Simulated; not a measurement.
# Relaxation around an O vacancy in SnO₂

An O vacancy in SnO₂, a crystal with space group Pnnm: neutral, in a supercell of 71 atoms. The atoms were relaxed with PBEsol.

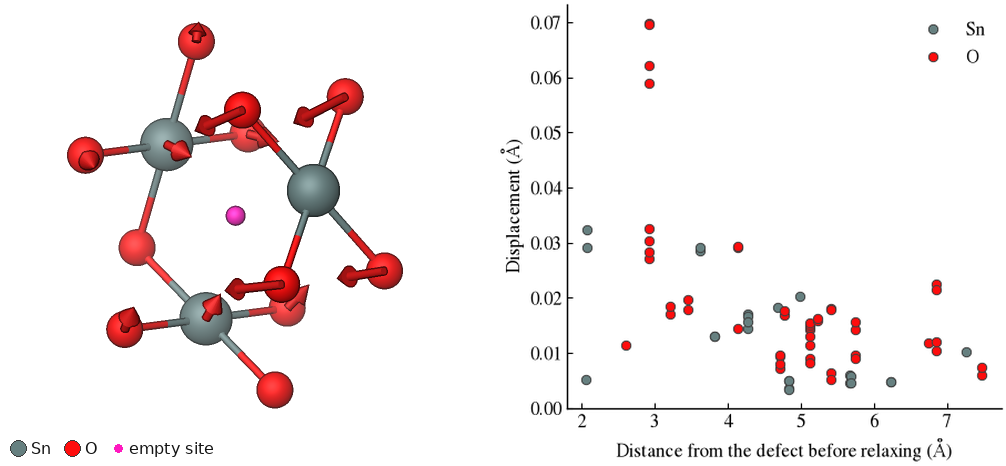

Left: the surroundings of the defect before relaxing, with arrows 21 times as long as the displacements. Right: how far each atom moves.

The nearest neighbours of the empty site are three Sn. Their distance from it shrinks from 2.07 to 2.05 Å on average. The largest displacement is 0.07 Å; beyond 4.8 Å, half the shortest distance between a defect and its periodic image, no atom moves by more than 0.03 Å.

Measured cost: 95 s on 4 threads of Arm Neoverse V2, shared host (relaxation of atoms, PBEsol, Sn24O47, 71 atoms, k-mesh 1×1×1, cutoff 420 eV).
